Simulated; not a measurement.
# Relaxation around a Rh vacancy in MgRh₂O₄

A Rh vacancy in MgRh₂O₄, a crystal with space group Fd3̄m: neutral, in a supercell of 55 atoms whose total spin moment was set to 1 μB. The atoms were relaxed with PBEsol.

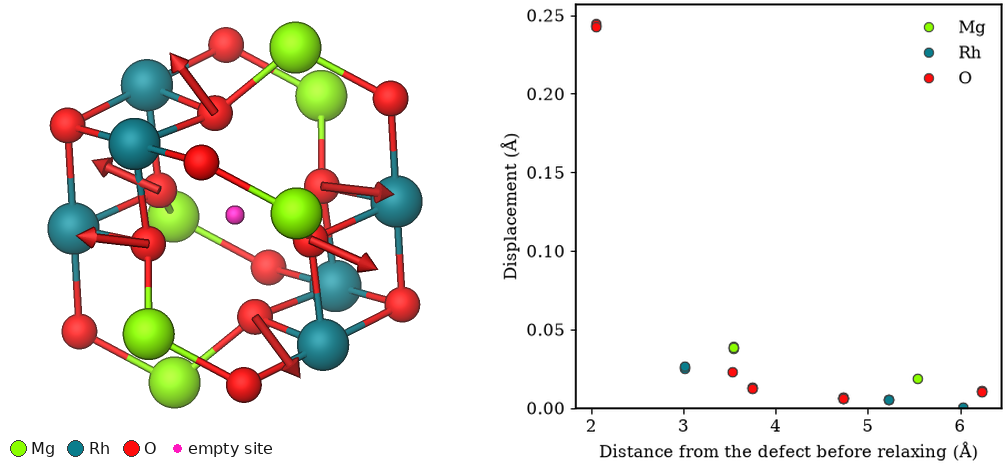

Left: the surroundings of the defect before relaxing, with arrows 6 times as long as the displacements. Right: how far each atom moves.

The nearest neighbours of the empty site are six O. Their distance from it grows from 2.04 to 2.27 Å on average. The largest displacement is 0.24 Å; beyond 4.3 Å, half the shortest distance between a defect and its periodic image, no atom moves by more than 0.02 Å.

Measured cost: 61 s on 4 threads of Arm Neoverse V2, shared host (relaxation of atoms, PBEsol, spin-polarised, Mg8Rh15O32, 55 atoms, k-mesh 1×1×1, cutoff 420 eV).
